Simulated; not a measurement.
# CH3F3SeSn: single points with varied inputs, part 2 of 2

Gaussian basis; the settings change from run to run. Earlier steps stand in the parts before.

### 7 PBEsol/def2-TZVPP

This run has multiplicity 3, atoms shaken by 0.03 Å, D3(BJ) dispersion, high accuracy.

in.yaml reads:

```yaml
crystal:
  periodic: [false, false, false]
  atoms:
    - {symbol: C, position_ang: [-0.093960, -1.414611, 0.932792]}
    - {symbol: Se, position_ang: [1.496280, -0.772705, -0.045614]}
    - {symbol: Sn, position_ang: [0.239089, 1.273735, -0.893060]}
    - {symbol: F, position_ang: [-1.304276, 0.913479, -1.876766]}
    - {symbol: F, position_ang: [1.309244, 2.392929, -1.971990]}
    - {symbol: F, position_ang: [-0.458034, 2.390906, 0.502329]}
    - {symbol: H, position_ang: [-0.344442, -0.738263, 1.706425]}
    - {symbol: H, position_ang: [-0.902412, -1.690077, 0.344643]}
    - {symbol: H, position_ang: [0.308892, -2.308539, 1.429865]}
basis:
  gaussian: {orbitals: def2-TZVPP}
magnetization: {spin_polarized: true, initial_magnetization: 2}
hamiltonian: {xc: {name: PBEsol}, dispersion: d3bj}
accuracy: high
```

On the command line:

```
dft run in.yaml --threads 4 --pin off --events-out ev --progress --plain --max-ram 11315MiB
```

Log:

```text
Functional definition: PBEsol
  name "PBEsol"
  cite "Perdew et al., Phys. Rev. Lett. 100, 136406 (2008) doi:10.1103/PhysRevLett.100.136406"
  cite "Perdew, Burke & Ernzerhof, Phys. Rev. Lett. 77, 3865 (1996) doi:10.1103/PhysRevLett.77.3865"
  parent pbesol
  exchange = pbesol_x
  correlation = pbesol_c
4585 factors; integrals over basis functions are off by at most 2.1e-7 eV
mean field evaluation 1: about -80308.3112 eV, gradient 6.6e1 eV
mean field evaluation 2: about -80179.0803 eV, gradient 1.9e2 eV
mean field evaluation 4: about -80322.7290 eV, gradient 2.2e1 eV
mean field evaluation 8: about -80324.5271 eV, gradient 8.3e-1 eV
mean field evaluation 16: about -80324.5249 eV, gradient 1.1e-3 eV
mean field evaluation 32: about -80321.7667 eV, gradient 1.7e1 eV
mean field evaluation 64: about -80323.8416 eV, gradient 3.8e0 eV
mean field -80324.52493657 eV, -2951.8718455005 hartree, gradient 5.9e-8 eV, S^2 2.003076; 6 other end points of the search recorded, 0 dependent functions left out
reference -80324.52494200 eV, -2951.8718457000 hartree; 47, 45 occupied and 217, 219 virtual orbitals, 4585 factors
Total energy: -80324.62147036 eV, -2951.8753930517 hartree
```

It took 30 s on 4 threads of Arm Neoverse V2, shared host; peak memory 2 GiB.

⟨S²⟩ 2.003.

### 8 BHLYP/STO-3G

Options: charge +1, multiplicity 2, a point charge of 0.50 e beside it, D3(BJ) with three-body dispersion.

in.yaml reads:

```yaml
crystal:
  periodic: [false, false, false]
  atoms:
    - {symbol: C, position_ang: [-0.081577, -1.435842, 0.962319]}
    - {symbol: Se, position_ang: [1.427435, -0.733728, -0.083271]}
    - {symbol: Sn, position_ang: [0.229519, 1.259054, -0.910010]}
    - {symbol: F, position_ang: [-1.322161, 0.864707, -1.929607]}
    - {symbol: F, position_ang: [1.282536, 2.395710, -1.997573]}
    - {symbol: F, position_ang: [-0.464500, 2.357542, 0.474029]}
    - {symbol: H, position_ang: [-0.370671, -0.729599, 1.736134]}
    - {symbol: H, position_ang: [-0.916582, -1.679098, 0.310635]}
    - {symbol: H, position_ang: [0.304501, -2.345147, 1.420243]}
basis:
  gaussian: {orbitals: STO-3G, point_charges: [{charge: 0.50, position_ang: [5.493, 0.347, 0.286]}]}
total_charge: 1
magnetization: {spin_polarized: true, initial_magnetization: 1}
hamiltonian: {xc: {name: BHLYP}, dispersion: d3bjatm}
output: {forces: true}
```

The command is unchanged.

Log, shortened:

```text
Functional definition: BHLYP
  name "BHLYP"
  cite "Becke, J. Chem. Phys. 98, 1372 (1993) doi:10.1063/1.464304"
  cite "Becke, Phys. Rev. A 38, 3098 (1988) doi:10.1103/PhysRevA.38.3098"
  cite "Lee, Yang & Parr, Phys. Rev. B 37, 785 (1988) doi:10.1103/PhysRevB.37.785"
[...]
876 factors; integrals over basis functions are off by at most 3.7e-5 eV
[...]
mean field -236052.40240056 eV, -8674.7657861556 hartree, gradient 2.6e-5 eV, S^2 0.754252; 2 other end points of the search recorded, 0 dependent functions left out
[...]
reference -236052.40253330 eV, -8674.7657910335 hartree; 60, 59 occupied and 8, 9 virtual orbitals, 876 factors
Total energy: -236052.75597308 eV, -8674.7787797059 hartree
Atom 0 at    -0.081577    -1.435842     0.962319 Å, force     0.843305    -0.738752     0.119471 eV/Å
Atom 1 at     1.427435    -0.733728    -0.083271 Å, force     0.433861    -1.352236     0.729255 eV/Å
Atom 2 at     0.229519     1.259054    -0.910010 Å, force    -1.978358     3.376478    -1.623248 eV/Å
Atom 3 at    -1.322161     0.864707    -1.929607 Å, force     0.549474    -0.351882     0.350231 eV/Å
Atom 4 at     1.282536     2.395710    -1.997573 Å, force     0.054373    -0.591032     0.393776 eV/Å
Atom 5 at    -0.464500     2.357542     0.474029 Å, force     0.415183    -0.603209    -0.043988 eV/Å
Atom 6 at    -0.370671    -0.729599     1.736134 Å, force    -0.081929     0.385451     0.157924 eV/Å
Atom 7 at    -0.916582    -1.679098     0.310635 Å, force    -0.272870     0.052049    -0.310827 eV/Å
Atom 8 at     0.304501    -2.345147     1.420243 Å, force    -0.234726    -0.192070     0.207298 eV/Å
Dipole moment:     0.067001    -0.971115     0.566577 e Å
```

Run time: 3.3 s. Hardware: 4 threads of Arm Neoverse V2, shared host; peak memory 0.33 GiB.

Largest force 4.237 eV/Å, ⟨S²⟩ 0.754.

### 9 revPBE/def2-mTZVPP

Set apart from the defaults: atoms shaken by 0.15 Å, density fitting with def2-universal-jkfit, high accuracy.

in.yaml reads:

```yaml
crystal:
  periodic: [false, false, false]
  atoms:
    - {symbol: C, position_ang: [0.130717, -1.459108, 1.123679]}
    - {symbol: Se, position_ang: [1.649014, -0.780485, 0.132472]}
    - {symbol: Sn, position_ang: [0.413035, 1.432209, -0.727834]}
    - {symbol: F, position_ang: [-1.400990, 0.822100, -1.993292]}
    - {symbol: F, position_ang: [1.480169, 2.429827, -2.123872]}
    - {symbol: F, position_ang: [-0.514395, 2.301971, 0.413610]}
    - {symbol: H, position_ang: [-0.379282, -0.519978, 1.634023]}
    - {symbol: H, position_ang: [-0.979251, -1.647982, 0.111913]}
    - {symbol: H, position_ang: [0.545567, -2.343623, 1.383959]}
basis:
  gaussian: {orbitals: def2-mTZVPP, fitting: {mean_field: def2-universal-jkfit}}
hamiltonian: {xc: {name: revPBE}}
accuracy: high
```

The command is unchanged.

Log:

```text
Functional definition: revPBE
  name "revPBE"
  cite "Zhang & Yang, Phys. Rev. Lett. 80, 890 (1998) doi:10.1103/PhysRevLett.80.890"
  cite "Perdew, Burke & Ernzerhof, Phys. Rev. Lett. 77, 3865 (1996) doi:10.1103/PhysRevLett.77.3865"
  parameter kappa = 1.245
  parameter beta = 0.06672455060314922
  exchange = pbe_x(kappa = kappa, mu = beta*pi^2/3)
  correlation = pbe_c(beta = beta)
844 factors; integrals over basis functions are off by at most 1.6e0 eV
mean field evaluation 1: about -80400.1292 eV, gradient 8.7e1 eV
mean field evaluation 2: about -80183.2949 eV, gradient 2.8e2 eV
mean field evaluation 4: about -80413.2623 eV, gradient 1.5e1 eV
mean field evaluation 8: about -80413.5972 eV, gradient 1.3e0 eV
mean field evaluation 16: about -80413.5981 eV, gradient 4.4e-4 eV
mean field -80413.59807942 eV, -2955.1452231241 hartree, gradient 4.8e-8 eV, S^2 0.000000; 0 other end points of the search recorded, 0 dependent functions left out
reference -80413.59808592 eV, -2955.1452233630 hartree; 46, 46 occupied and 132, 132 virtual orbitals, 844 factors
Total energy: -80413.59808592 eV, -2955.1452233630 hartree
```

Run time: 3.8 s. Hardware: 4 threads of Arm Neoverse V2, shared host; peak memory 0.29 GiB.

### 10 PBE0/def2-TZVPP

Options: charge -1, multiplicity 2, D4 dispersion.

in.yaml reads:

```yaml
crystal:
  periodic: [false, false, false]
  atoms:
    - {symbol: C, position_ang: [-0.081577, -1.435842, 0.962319]}
    - {symbol: Se, position_ang: [1.427435, -0.733728, -0.083271]}
    - {symbol: Sn, position_ang: [0.229519, 1.259054, -0.910010]}
    - {symbol: F, position_ang: [-1.322161, 0.864707, -1.929607]}
    - {symbol: F, position_ang: [1.282536, 2.395710, -1.997573]}
    - {symbol: F, position_ang: [-0.464500, 2.357542, 0.474029]}
    - {symbol: H, position_ang: [-0.370671, -0.729599, 1.736134]}
    - {symbol: H, position_ang: [-0.916582, -1.679098, 0.310635]}
    - {symbol: H, position_ang: [0.304501, -2.345147, 1.420243]}
basis:
  gaussian: {orbitals: def2-TZVPP}
total_charge: -1
magnetization: {spin_polarized: true, initial_magnetization: 1}
hamiltonian: {xc: {name: PBE0}, dispersion: d4}
output: {forces: true}
```

Launched as before.

Log, shortened:

```text
Functional definition: PBE0
  name "PBE0"
  cite "Adamo & Barone, J. Chem. Phys. 110, 6158 (1999) doi:10.1063/1.478522"
  cite "Perdew, Burke & Ernzerhof, Phys. Rev. Lett. 77, 3865 (1996) doi:10.1103/PhysRevLett.77.3865"
  parent pbe
[...]
1698 factors; their error is unknown
[...]
mean field -80409.58018929 eV, -2954.9975683856 hartree, gradient 2.3e-5 eV, S^2 0.752816; 2 other end points of the search recorded, 0 dependent functions left out
[...]
reference -80409.58023166 eV, -2954.9975699425 hartree; 47, 46 occupied and 217, 218 virtual orbitals, 1698 factors
Total energy: -80409.80184040 eV, -2955.0057139135 hartree
Atom 0 at    -0.081577    -1.435842     0.962319 Å, force     0.245484    -0.025856    -0.074227 eV/Å
Atom 1 at     1.427435    -0.733728    -0.083271 Å, force     1.798569    -2.628586     1.010941 eV/Å
Atom 2 at     0.229519     1.259054    -0.910010 Å, force    -0.201726    -0.064479     0.105582 eV/Å
Atom 3 at    -1.322161     0.864707    -1.929607 Å, force    -1.925976    -0.350299    -1.325109 eV/Å
Atom 4 at     1.282536     2.395710    -1.997573 Å, force     1.236143     1.432011    -1.335657 eV/Å
Atom 5 at    -0.464500     2.357542     0.474029 Å, force    -0.868948     1.474612     1.618572 eV/Å
Atom 6 at    -0.370671    -0.729599     1.736134 Å, force    -0.102874     0.070750    -0.020747 eV/Å
Atom 7 at    -0.916582    -1.679098     0.310635 Å, force    -0.095474     0.077979    -0.001221 eV/Å
Atom 8 at     0.304501    -2.345147     1.420243 Å, force    -0.085197     0.013869     0.021867 eV/Å
Dipole moment:     0.107222    -0.578632     0.334636 e Å
```

Wall time 15 s (4 threads of Arm Neoverse V2, shared host); peak memory 1.3 GiB.

Largest force 3.342 eV/Å, ⟨S²⟩ 0.753.

### 11 The runs in one table

| level | charge | multiplicity | geometry | functions | energy (eV) | time |
| --- | --- | --- | --- | --- | --- | --- |
| revPBE/def2-SVPD | 1 | 2 | scaled | 186 | -80388.285 | 4 s |
| HF/def2-TZVPP | 0 | 1 | shaken | 264 | -80310.131 | 8.5 s |
| CAM-B3LYP/def2-mTZVPP | 0 | 1 | relaxed | 178 | -80425.511 | 15 s |
| wPBEh/ANO-RCC-VTZP | 0 | 1 | scaled | 273 | -243415.061 | 15 s |
| revPBE/def2-TZVP | 0 | 1 | shaken | 240 | -80417.959 | 3.2 s |
| PBEsol/def2-TZVPP | 0 | 3 | shaken | 264 | -80324.621 | 30 s |
| BHLYP/STO-3G | 1 | 2 | relaxed, point charge | 68 | -236052.756 | 3.3 s |
| revPBE/def2-mTZVPP | 0 | 1 | shaken | 178 | -80413.598 | 3.8 s |
| PBE0/def2-TZVPP | -1 | 2 | relaxed | 264 | -80409.802 | 15 s |

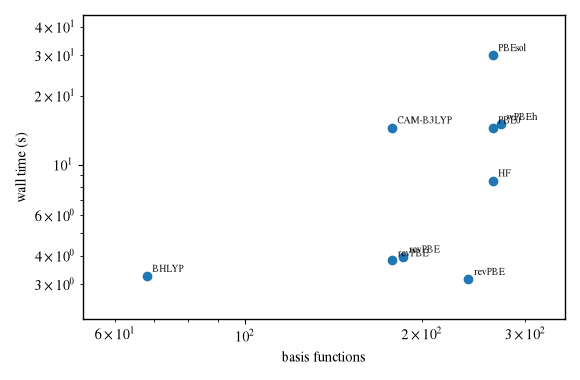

Wall time against the number of basis functions (shared host).

### 12 Outcome

What follows sums up all 2 parts.

| quantity | value |
| --- | --- |
| runs | 9 |
| quickest | revPBE/def2-TZVP, 3.2 s |
| slowest | PBEsol/def2-TZVPP, 30 s |

What this shows: The runs differ in state or geometry as well as level, so their energies can't be set against each other. Run time spans a factor of 10, from revPBE/def2-TZVP to PBEsol/def2-TZVPP. The jobs differ in tasks and options as well as level. At the PBE0-D4/def2-TZVP geometry and in the same state, the sound runs without point charges leave forces up to 0.46 eV/Å (CAM-B3LYP/def2-mTZVPP), against 2.4 eV/Å where the atoms were moved.
